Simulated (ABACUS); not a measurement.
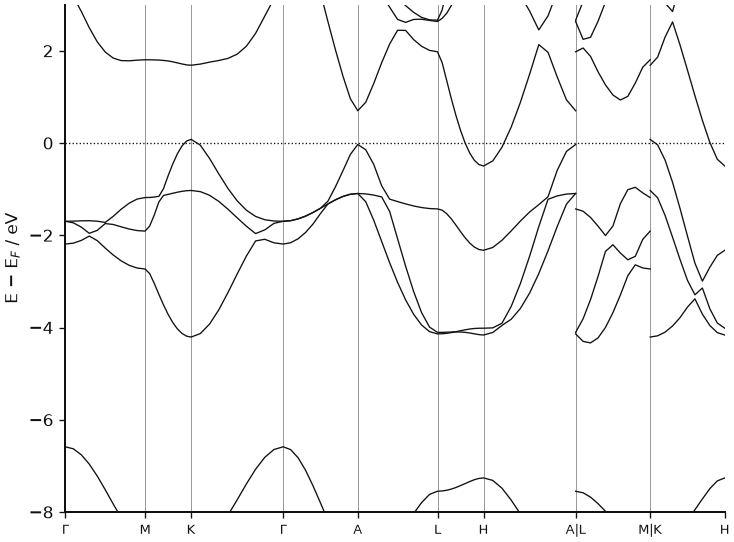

Band structure. Energies are counted from the Fermi level.

Question: Which Bravais lattice do the labels of the path belong to?

Answer: A hexagonal (primitive) lattice: the path Γ–M–K–Γ–A–L–H–A|L–M|K–H runs through the special points of its Brillouin zone.

System: PbS, space group P-6m2 (No. 187), 2 atoms in the cell; a = 4.090 Å, c = 3.788 Å (hexagonal axes).

Computed with ABACUS 3.10.1: LDA, PseudoDojo NC SR 0.4.1 LDA standard, no spin polarisation, no spin-orbit coupling, 776 eV cutoff, Fermi-Dirac smearing of 0.05 eV.

Question: Metal, semiconductor or insulator?

Answer: A metal: bands cross the Fermi level along this path.

Question: By band count a gap could open at this filling. What closes it?

Answer: The last band that the electron count would fill rises to 0.08 eV above the Fermi level at K, leaving holes there, and the next band dips to 0.50 eV below it at H, holding electrons: an overlap of 0.58 eV.

The density is read from an earlier self-consistent run, whose mesh may be coarse. Spin-orbit coupling is left out, which matters for Pb. The usual form of PbS is rocksalt. Bands are joined in order of energy, so crossings between the computed points show as kinks or gaps.

Cost: the ABACUS run behind this (2 atoms in its input, one SCF iteration) took 6.2 s of wall time on 4 MPI ranks of Intel Xeon Platinum 8488C (Sapphire Rapids). Launch command: `OMP_NUM_THREADS=1 mpirun -np 4 abacus > log`. The host was shared, so the time is rough.
